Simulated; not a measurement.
# C₁₂H₂₅Cl: one molecule under many settings

Aim: run C₁₂H₂₅Cl under a spread of inputs, and see what each costs and gives.

Method: the settings change from run to run; program: unnamed code, Gaussian basis.

**1. The geometry**

The structure was relaxed beforehand with PBE0-D4 in a triple-zeta def2 set.

SMILES `CCCCCCCCCCCCCl`, 38 atoms, charge 0, spin multiplicity 1.

Atoms are counted from 1 here; the program's logs count them from 0.

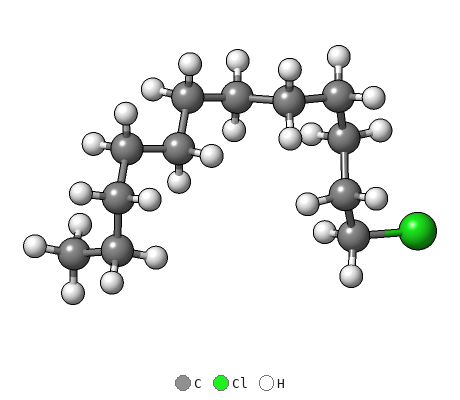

The geometry (carbon grey, chlorine green, hydrogen white).

**2. wPBEh/aug-cc-pVTZ**

This run has relativity set to scalar, the search for lower states set to light.

in.yaml

```yaml
crystal:
  periodic: [false, false, false]
  atoms:
    - {symbol: C, position_ang: [-4.253109, 1.199858, -0.609341]}
    - {symbol: C, position_ang: [-3.719744, 0.824747, 0.763446]}
    - {symbol: C, position_ang: [-2.937491, 1.940170, 1.448619]}
    - {symbol: C, position_ang: [-1.711568, 2.435282, 0.690776]}
    - {symbol: C, position_ang: [-0.664583, 1.365440, 0.425778]}
    - {symbol: C, position_ang: [0.587885, 1.919114, -0.236061]}
    - {symbol: C, position_ang: [1.615621, 0.861908, -0.615518]}
    - {symbol: C, position_ang: [2.230008, 0.138985, 0.573737]}
    - {symbol: C, position_ang: [3.347401, -0.828601, 0.201024]}
    - {symbol: C, position_ang: [2.946060, -1.953546, -0.745539]}
    - {symbol: C, position_ang: [1.830673, -2.834002, -0.208741]}
    - {symbol: C, position_ang: [1.477027, -3.994491, -1.108305]}
    - {symbol: Cl, position_ang: [2.813466, -5.176912, -1.251839]}
    - {symbol: H, position_ang: [-3.445736, 1.397573, -1.318877]}
    - {symbol: H, position_ang: [-4.866625, 0.398833, -1.028110]}
    - {symbol: H, position_ang: [-4.872513, 2.100324, -0.558126]}
    - {symbol: H, position_ang: [-4.556655, 0.541706, 1.410260]}
    - {symbol: H, position_ang: [-3.093480, -0.070021, 0.680590]}
    - {symbol: H, position_ang: [-2.624387, 1.593925, 2.440622]}
    - {symbol: H, position_ang: [-3.611069, 2.787826, 1.621509]}
    - {symbol: H, position_ang: [-2.016285, 2.884841, -0.261363]}
    - {symbol: H, position_ang: [-1.250145, 3.246528, 1.265644]}
    - {symbol: H, position_ang: [-1.085131, 0.580911, -0.215269]}
    - {symbol: H, position_ang: [-0.406237, 0.877471, 1.372763]}
    - {symbol: H, position_ang: [1.053221, 2.656582, 0.430139]}
    - {symbol: H, position_ang: [0.293553, 2.469969, -1.137044]}
    - {symbol: H, position_ang: [2.419285, 1.332252, -1.194651]}
    - {symbol: H, position_ang: [1.143200, 0.137544, -1.289982]}
    - {symbol: H, position_ang: [2.630866, 0.884714, 1.270377]}
    - {symbol: H, position_ang: [1.451516, -0.394554, 1.128599]}
    - {symbol: H, position_ang: [3.755919, -1.268933, 1.117881]}
    - {symbol: H, position_ang: [4.168353, -0.264634, -0.256141]}
    - {symbol: H, position_ang: [3.822500, -2.576312, -0.945747]}
    - {symbol: H, position_ang: [2.641441, -1.539652, -1.713710]}
    - {symbol: H, position_ang: [2.094901, -3.214985, 0.783623]}
    - {symbol: H, position_ang: [0.913597, -2.245816, -0.082205]}
    - {symbol: H, position_ang: [1.254912, -3.661665, -2.122982]}
    - {symbol: H, position_ang: [0.623354, -4.552386, -0.725847]}
basis:
  gaussian: {orbitals: aug-cc-pVTZ}
hamiltonian: {xc: {name: wPBEh}, pseudopotentials: {relativity: scalar}}
scf: {lower_state_search: light}
output: {forces: true}
```

Started as:

```sh
$ dft run in.yaml --threads 11 --pin off --events-out ev --progress --plain --max-ram 174080MiB --backend cuda --devices 0, --max-vram 75GiB
```

The program printed, shortened:

```text
Functional definition: wPBEh
  name "wPBEh"
  cite "Heyd, Scuseria & Ernzerhof, J. Chem. Phys. 118, 8207 (2003) doi:10.1063/1.1564060"
  cite "Krukau, Vydrov, Izmaylov & Scuseria, J. Chem. Phys. 125, 224106 (2006) doi:10.1063/1.2404663"
  cite "Heyd & Scuseria, J. Chem. Phys. 120, 7274 (2004) doi:10.1063/1.1668634"
  cite "Ernzerhof & Perdew, J. Chem. Phys. 109, 3313 (1998) doi:10.1063/1.476928"
  cite "Perdew, Burke & Ernzerhof, Phys. Rev. Lett. 77, 3865 (1996) doi:10.1103/PhysRevLett.77.3865"
  parent pbe
[...]
4340 factors; their error is unknown
317 factors; integrals over basis functions are off by at most 1.1e-6 eV
[...]
mean field -25401.00936764 eV, -933.4698768382 hartree, gradient 2.3e-5 eV, S^2 0.000000; 0 other end points of the search recorded, 0 dependent functions left out
[...]
reference -25401.00948696 eV, -933.4698812231 hartree; 57, 57 occupied and 1120, 1120 virtual orbitals, 4340 factors
Total energy: -25401.00948696 eV, -933.4698812231 hartree
Relativity: scalar
Atom 0 at    -4.253109     1.199858    -0.609341 Å, force    -0.029113     0.002340    -0.042315 eV/Å
Atom 1 at    -3.719744     0.824747     0.763446 Å, force    -0.019547    -0.037318     0.023496 eV/Å
Atom 2 at    -2.937491     1.940170     1.448619 Å, force    -0.020786     0.018325     0.043118 eV/Å
Atom 3 at    -1.711568     2.435282     0.690776 Å, force     0.002600     0.044098     0.002021 eV/Å
[...]
Atom 22 at    -1.085131     0.580911    -0.215269 Å, force     0.012789     0.029138     0.020653 eV/Å
Atom 23 at    -0.406237     0.877471     1.372763 Å, force    -0.009718     0.019543    -0.029532 eV/Å
Atom 24 at     1.053221     2.656582     0.430139 Å, force    -0.014654    -0.023758    -0.022735 eV/Å
Atom 25 at     0.293553     2.469969    -1.137044 Å, force     0.012241    -0.017231     0.031298 eV/Å
Atom 26 at     2.419285     1.332252    -1.194651 Å, force    -0.026520    -0.015750     0.019092 eV/Å
Atom 27 at     1.143200     0.137544    -1.289982 Å, force     0.015701     0.026741     0.021429 eV/Å
Atom 28 at     2.630866     0.884714     1.270377 Å, force    -0.012967    -0.025497    -0.022465 eV/Å
Atom 29 at     1.451516    -0.394554     1.128599 Å, force     0.028340     0.017314    -0.016103 eV/Å
Atom 30 at     3.755919    -1.268933     1.117881 Å, force    -0.010757     0.015507    -0.031625 eV/Å
Atom 31 at     4.168353    -0.264634    -0.256141 Å, force    -0.026162    -0.018758     0.017973 eV/Å
Atom 32 at     3.822500    -2.576312    -0.945747 Å, force    -0.029722     0.022375     0.006255 eV/Å
Atom 33 at     2.641441    -1.539652    -1.713710 Å, force     0.011605    -0.014607     0.031394 eV/Å
Atom 34 at     2.094901    -3.214985     0.783623 Å, force    -0.008800     0.012293    -0.033997 eV/Å
Atom 35 at     0.913597    -2.245816    -0.082205 Å, force     0.030401    -0.028801    -0.006480 eV/Å
Atom 36 at     1.254912    -3.661665    -2.122982 Å, force     0.013302    -0.020899     0.042987 eV/Å
Atom 37 at     0.623354    -4.552386    -0.725847 Å, force     0.041722     0.022516    -0.020708 eV/Å
Dipole moment:    -0.275972     0.358419     0.086841 e Å
```

Wall time 24 s (1 × H100 with 11 threads of AMD EPYC 7R13, shared host).

Largest force 0.165 eV/Å, dipole 2.21 D.

**3. r2SCAN0/aug-cc-pVTZ**

This run has charge +1, multiplicity 2, atoms shaken by 0.08 Å, D3(BJ) with three-body dispersion.

in.yaml

```yaml
crystal:
  periodic: [false, false, false]
  atoms:
    - {symbol: C, position_ang: [-4.263873, 1.048131, -0.752680]}
    - {symbol: C, position_ang: [-3.650579, 0.976712, 0.783486]}
    - {symbol: C, position_ang: [-2.938185, 1.782614, 1.493420]}
    - {symbol: C, position_ang: [-1.752936, 2.514978, 0.589569]}
    - {symbol: C, position_ang: [-0.670071, 1.483892, 0.550281]}
    - {symbol: C, position_ang: [0.677824, 2.013071, -0.085018]}
    - {symbol: C, position_ang: [1.656555, 0.873377, -0.651455]}
    - {symbol: C, position_ang: [2.304416, -0.019813, 0.586372]}
    - {symbol: C, position_ang: [3.412126, -0.808226, 0.088612]}
    - {symbol: C, position_ang: [2.845989, -2.058792, -0.673209]}
    - {symbol: C, position_ang: [1.948570, -2.597252, -0.083267]}
    - {symbol: C, position_ang: [1.314358, -4.014970, -1.280250]}
    - {symbol: Cl, position_ang: [2.863389, -5.148565, -1.320825]}
    - {symbol: H, position_ang: [-3.361262, 1.320310, -1.260912]}
    - {symbol: H, position_ang: [-4.823301, 0.332473, -0.883153]}
    - {symbol: H, position_ang: [-4.725849, 2.186793, -0.683219]}
    - {symbol: H, position_ang: [-4.519798, 0.634048, 1.449352]}
    - {symbol: H, position_ang: [-3.159407, -0.032216, 0.675193]}
    - {symbol: H, position_ang: [-2.502177, 1.569540, 2.528151]}
    - {symbol: H, position_ang: [-3.607153, 2.907466, 1.665112]}
    - {symbol: H, position_ang: [-1.883047, 2.759077, -0.156525]}
    - {symbol: H, position_ang: [-1.208419, 3.398217, 1.180384]}
    - {symbol: H, position_ang: [-1.006200, 0.485443, -0.339526]}
    - {symbol: H, position_ang: [-0.347670, 0.805760, 1.532185]}
    - {symbol: H, position_ang: [1.057570, 2.704220, 0.455495]}
    - {symbol: H, position_ang: [0.326098, 2.418755, -1.061326]}
    - {symbol: H, position_ang: [2.418491, 1.356781, -1.114922]}
    - {symbol: H, position_ang: [1.151911, 0.013444, -1.288339]}
    - {symbol: H, position_ang: [2.644751, 0.875602, 1.172270]}
    - {symbol: H, position_ang: [1.348694, -0.426278, 1.040127]}
    - {symbol: H, position_ang: [3.768335, -1.269581, 1.052727]}
    - {symbol: H, position_ang: [4.278275, -0.219346, -0.425189]}
    - {symbol: H, position_ang: [3.882454, -2.520567, -0.853921]}
    - {symbol: H, position_ang: [2.556576, -1.542690, -1.710848]}
    - {symbol: H, position_ang: [2.052855, -3.281346, 0.727643]}
    - {symbol: H, position_ang: [0.850379, -2.304323, -0.064392]}
    - {symbol: H, position_ang: [1.303569, -3.666938, -2.206061]}
    - {symbol: H, position_ang: [0.531154, -4.702384, -0.686103]}
basis:
  gaussian: {orbitals: aug-cc-pVTZ}
total_charge: 1
magnetization: {spin_polarized: true, initial_magnetization: 1}
hamiltonian: {xc: {name: r2SCAN0}, dispersion: d3bjatm}
```

Launched as before.

The program printed, shortened:

```text
Functional definition: r2SCAN0
  name "r2SCAN0"
  cite "Bursch, Neugebauer, Ehlert & Grimme, J. Chem. Phys. 156, 134105 (2022) doi:10.1063/5.0086040"
  cite "Furness, Kaplan, Ning, Perdew & Sun, J. Phys. Chem. Lett. 11, 8208 (2020) doi:10.1021/acs.jpclett.0c02405"
  cite "Furness, Kaplan, Ning, Perdew & Sun, J. Phys. Chem. Lett. 11, 9248 (2020) doi:10.1021/acs.jpclett.0c03077"
  parent r2scan
[...]
4340 factors; their error is unknown
[...]
mean field -25347.34763183 eV, -931.4978444205 hartree, gradient 2.8e-5 eV, S^2 0.758781; 12 other end points of the search recorded, 0 dependent functions left out
reference -25347.34766693 eV, -931.4978457104 hartree; 57, 56 occupied and 1120, 1121 virtual orbitals, 4340 factors
Total energy: -25347.70853002 eV, -931.5111071843 hartree
```

Run time: 30 s. Hardware: 1 × H100 with 11 threads of AMD EPYC 7R13, shared host.

⟨S²⟩ 0.759.

**4. LC-wPBE/def2-TZVPP**

Set apart from the defaults: the search for lower states set to off.

in.yaml

```yaml
crystal:
  periodic: [false, false, false]
  atoms:
    - {symbol: C, position_ang: [-4.253109, 1.199858, -0.609341]}
    - {symbol: C, position_ang: [-3.719744, 0.824747, 0.763446]}
    - {symbol: C, position_ang: [-2.937491, 1.940170, 1.448619]}
    - {symbol: C, position_ang: [-1.711568, 2.435282, 0.690776]}
    - {symbol: C, position_ang: [-0.664583, 1.365440, 0.425778]}
    - {symbol: C, position_ang: [0.587885, 1.919114, -0.236061]}
    - {symbol: C, position_ang: [1.615621, 0.861908, -0.615518]}
    - {symbol: C, position_ang: [2.230008, 0.138985, 0.573737]}
    - {symbol: C, position_ang: [3.347401, -0.828601, 0.201024]}
    - {symbol: C, position_ang: [2.946060, -1.953546, -0.745539]}
    - {symbol: C, position_ang: [1.830673, -2.834002, -0.208741]}
    - {symbol: C, position_ang: [1.477027, -3.994491, -1.108305]}
    - {symbol: Cl, position_ang: [2.813466, -5.176912, -1.251839]}
    - {symbol: H, position_ang: [-3.445736, 1.397573, -1.318877]}
    - {symbol: H, position_ang: [-4.866625, 0.398833, -1.028110]}
    - {symbol: H, position_ang: [-4.872513, 2.100324, -0.558126]}
    - {symbol: H, position_ang: [-4.556655, 0.541706, 1.410260]}
    - {symbol: H, position_ang: [-3.093480, -0.070021, 0.680590]}
    - {symbol: H, position_ang: [-2.624387, 1.593925, 2.440622]}
    - {symbol: H, position_ang: [-3.611069, 2.787826, 1.621509]}
    - {symbol: H, position_ang: [-2.016285, 2.884841, -0.261363]}
    - {symbol: H, position_ang: [-1.250145, 3.246528, 1.265644]}
    - {symbol: H, position_ang: [-1.085131, 0.580911, -0.215269]}
    - {symbol: H, position_ang: [-0.406237, 0.877471, 1.372763]}
    - {symbol: H, position_ang: [1.053221, 2.656582, 0.430139]}
    - {symbol: H, position_ang: [0.293553, 2.469969, -1.137044]}
    - {symbol: H, position_ang: [2.419285, 1.332252, -1.194651]}
    - {symbol: H, position_ang: [1.143200, 0.137544, -1.289982]}
    - {symbol: H, position_ang: [2.630866, 0.884714, 1.270377]}
    - {symbol: H, position_ang: [1.451516, -0.394554, 1.128599]}
    - {symbol: H, position_ang: [3.755919, -1.268933, 1.117881]}
    - {symbol: H, position_ang: [4.168353, -0.264634, -0.256141]}
    - {symbol: H, position_ang: [3.822500, -2.576312, -0.945747]}
    - {symbol: H, position_ang: [2.641441, -1.539652, -1.713710]}
    - {symbol: H, position_ang: [2.094901, -3.214985, 0.783623]}
    - {symbol: H, position_ang: [0.913597, -2.245816, -0.082205]}
    - {symbol: H, position_ang: [1.254912, -3.661665, -2.122982]}
    - {symbol: H, position_ang: [0.623354, -4.552386, -0.725847]}
basis:
  gaussian: {orbitals: def2-TZVPP}
hamiltonian: {xc: {name: LC-wPBE}}
scf: {lower_state_search: off}
```

Launched as before.

The program printed, shortened:

```text
Functional definition: LC-wPBE
  name "LC-wPBE"
  cite "Vydrov & Scuseria, J. Chem. Phys. 125, 234109 (2006) doi:10.1063/1.2409292"
  cite "Heyd & Scuseria, J. Chem. Phys. 120, 7274 (2004) doi:10.1063/1.1668634"
  cite "Ernzerhof & Perdew, J. Chem. Phys. 109, 3313 (1998) doi:10.1063/1.476928"
  cite "Perdew, Burke & Ernzerhof, Phys. Rev. Lett. 77, 3865 (1996) doi:10.1103/PhysRevLett.77.3865"
  parent pbe
[...]
3929 factors; their error is unknown
1254 factors; integrals over basis functions are off by at most 1.8e-5 eV
[...]
mean field -25370.05257937 eV, -932.3322358525 hartree, gradient 4.2e-6 eV, S^2 0.000000; 0 other end points of the search recorded, 0 dependent functions left out
reference -25370.05257938 eV, -932.3322358530 hartree; 57, 57 occupied and 707, 707 virtual orbitals, 3929 factors
Total energy: -25370.05257938 eV, -932.3322358530 hartree
Checks for a lower state left out: stability, starts, cluster_reference, orbital_swaps, neighbouring_geometries, increment
```

Wall time 4 s (1 × H100 with 11 threads of AMD EPYC 7R13, shared host).

**5. PBE-QIDH/aug-cc-pVTZ**

Set apart from the defaults: charge +1, multiplicity 2, finite nuclei, relativity set to scalar.

Changes to in.yaml since step 4:

```diff
@@ -42,4 +42,6 @@
 basis:
-  gaussian: {orbitals: def2-TZVPP}
-hamiltonian: {xc: {name: LC-wPBE}}
-scf: {lower_state_search: off}
+  gaussian: {orbitals: aug-cc-pVTZ, nuclear_model: gaussian}
+total_charge: 1
+magnetization: {spin_polarized: true, initial_magnetization: 1}
+hamiltonian: {xc: {name: PBE-QIDH}, pseudopotentials: {relativity: scalar}}
+output: {forces: true}
```

Launched as before.

The program printed, shortened:

```text
Functional definition: PBE-QIDH
  name "PBE-QIDH"
  cite "Brémond, Sancho-García, Pérez-Jiménez & Adamo, J. Chem. Phys. 141, 031101 (2014) doi:10.1063/1.4890314"
  cite "Perdew, Burke & Ernzerhof, Phys. Rev. Lett. 77, 3865 (1996) doi:10.1103/PhysRevLett.77.3865"
[...]
6541 factors; integrals over basis functions are off by at most 9.2e-4 eV
[...]
mean field -25361.82243191 eV, -932.0297835121 hartree, gradient 2.1e-6 eV, S^2 0.758609; 4 other end points of the search recorded, 0 dependent functions left out
17 core orbitals not correlated: weight in the atoms' cores, before any rotation towards them, 1.000 or more for the frozen orbitals, at most 0.000 for the correlated occupied ones
reference -25361.82246351 eV, -932.0297846734 hartree; 40, 39 occupied and 1120, 1121 virtual orbitals, 6541 factors
second order -70.38240009 eV of doubles, -0.00000000 eV of singles
[...]
Atom 28 at     2.630866     0.884714     1.270377 Å, force    -0.032483    -0.213261    -0.145319 eV/Å
Atom 29 at     1.451516    -0.394554     1.128599 Å, force     0.118406     0.070849    -0.038085 eV/Å
Atom 30 at     3.755919    -1.268933     1.117881 Å, force    -0.092948     0.041273    -0.152312 eV/Å
Atom 31 at     4.168353    -0.264634    -0.256141 Å, force    -0.191318    -0.130414    -0.037736 eV/Å
Atom 32 at     3.822500    -2.576312    -0.945747 Å, force     0.151426    -0.312717    -0.035723 eV/Å
Atom 33 at     2.641441    -1.539652    -1.713710 Å, force     0.124605    -0.058254     0.128515 eV/Å
Atom 34 at     2.094901    -3.214985     0.783623 Å, force    -0.082014     0.101749    -0.134215 eV/Å
Atom 35 at     0.913597    -2.245816    -0.082205 Å, force     0.102093    -0.195767    -0.099636 eV/Å
Atom 36 at     1.254912    -3.661665    -2.122982 Å, force     0.020016    -0.407212    -0.050953 eV/Å
Atom 37 at     0.623354    -4.552386    -0.725847 Å, force    -0.093674    -0.596106     0.229483 eV/Å
Dipole moment:     1.537415    -2.825682    -0.682041 e Å
```

Wall time 100 s (1 × H100 with 11 threads of AMD EPYC 7R13, shared host); peak host memory 34 GiB.

Largest force 1.612 eV/Å, ⟨S²⟩ 0.759.

**6. B2PLYP/def2-TZVPP**

This run has multiplicity 3, atoms shaken by 0.03 Å, high accuracy, the search for lower states set to off.

in.yaml

```yaml
crystal:
  periodic: [false, false, false]
  atoms:
    - {symbol: C, position_ang: [-4.285979, 1.206971, -0.617197]}
    - {symbol: C, position_ang: [-3.687138, 0.856103, 0.784633]}
    - {symbol: C, position_ang: [-2.906520, 1.942815, 1.457733]}
    - {symbol: C, position_ang: [-1.697171, 2.368813, 0.681119]}
    - {symbol: C, position_ang: [-0.669529, 1.382618, 0.469163]}
    - {symbol: C, position_ang: [0.556259, 1.941275, -0.226646]}
    - {symbol: C, position_ang: [1.688179, 0.836324, -0.575326]}
    - {symbol: C, position_ang: [2.176906, 0.112984, 0.608691]}
    - {symbol: C, position_ang: [3.327669, -0.849769, 0.207646]}
    - {symbol: C, position_ang: [2.942023, -1.906086, -0.746050]}
    - {symbol: C, position_ang: [1.860534, -2.842005, -0.193474]}
    - {symbol: C, position_ang: [1.523405, -3.983978, -1.107512]}
    - {symbol: Cl, position_ang: [2.800477, -5.155213, -1.295374]}
    - {symbol: H, position_ang: [-3.387916, 1.320892, -1.356450]}
    - {symbol: H, position_ang: [-4.849987, 0.365495, -1.071188]}
    - {symbol: H, position_ang: [-4.814175, 2.106005, -0.559818]}
    - {symbol: H, position_ang: [-4.556174, 0.561413, 1.463423]}
    - {symbol: H, position_ang: [-3.101972, -0.059209, 0.751355]}
    - {symbol: H, position_ang: [-2.657822, 1.620329, 2.415296]}
    - {symbol: H, position_ang: [-3.657192, 2.812296, 1.657075]}
    - {symbol: H, position_ang: [-2.009171, 2.910974, -0.282929]}
    - {symbol: H, position_ang: [-1.238035, 3.282368, 1.283198]}
    - {symbol: H, position_ang: [-1.083420, 0.612093, -0.216719]}
    - {symbol: H, position_ang: [-0.422147, 0.877716, 1.379037]}
    - {symbol: H, position_ang: [1.070553, 2.603770, 0.449230]}
    - {symbol: H, position_ang: [0.276064, 2.457185, -1.136406]}
    - {symbol: H, position_ang: [2.392855, 1.334081, -1.182034]}
    - {symbol: H, position_ang: [1.112467, 0.088578, -1.243047]}
    - {symbol: H, position_ang: [2.622164, 0.827258, 1.338274]}
    - {symbol: H, position_ang: [1.468961, -0.432913, 1.155799]}
    - {symbol: H, position_ang: [3.730704, -1.271785, 1.131143]}
    - {symbol: H, position_ang: [4.170086, -0.242163, -0.271548]}
    - {symbol: H, position_ang: [3.826934, -2.573835, -0.913618]}
    - {symbol: H, position_ang: [2.606922, -1.571121, -1.758926]}
    - {symbol: H, position_ang: [2.066363, -3.269920, 0.768129]}
    - {symbol: H, position_ang: [0.937635, -2.205315, -0.067418]}
    - {symbol: H, position_ang: [1.270530, -3.688759, -2.112868]}
    - {symbol: H, position_ang: [0.652351, -4.524388, -0.693665]}
basis:
  gaussian: {orbitals: def2-TZVPP}
magnetization: {spin_polarized: true, initial_magnetization: 2}
hamiltonian: {xc: {name: B2PLYP}}
accuracy: high
scf: {lower_state_search: off}
```

Same command.

The program printed, shortened:

```text
Functional definition: B2PLYP
  name "B2PLYP"
  cite "Grimme, J. Chem. Phys. 124, 034108 (2006) doi:10.1063/1.2148954"
  cite "Becke, Phys. Rev. A 38, 3098 (1988) doi:10.1103/PhysRevA.38.3098"
  cite "Lee, Yang & Parr, Phys. Rev. B 37, 785 (1988) doi:10.1103/PhysRevB.37.785"
[...]
14041 factors; integrals over basis functions are off by at most 4.3e-7 eV
[...]
mean field -25335.86984790 eV, -931.0760436410 hartree, gradient 2.8e-8 eV, S^2 2.009098; 0 other end points of the search recorded, 0 dependent functions left out
17 core orbitals not correlated: weight in the atoms' cores, before any rotation towards them, 1.000 or more for the frozen orbitals, at most 0.000 for the correlated occupied ones
reference -25335.86990032 eV, -931.0760455672 hartree; 41, 39 occupied and 706, 708 virtual orbitals, 14041 factors
second order -75.47776142 eV of doubles, -0.00000000 eV of singles
Total energy: -25356.24889590 eV, -931.8249598415 hartree
Checks for a lower state left out: stability, starts, cluster_reference, orbital_swaps, neighbouring_geometries, increment
```

Wall time 23 s (1 × H100 with 11 threads of AMD EPYC 7R13, shared host); peak host memory 20 GiB.

⟨S²⟩ 2.009.

(Continued in part 2 of 2.)
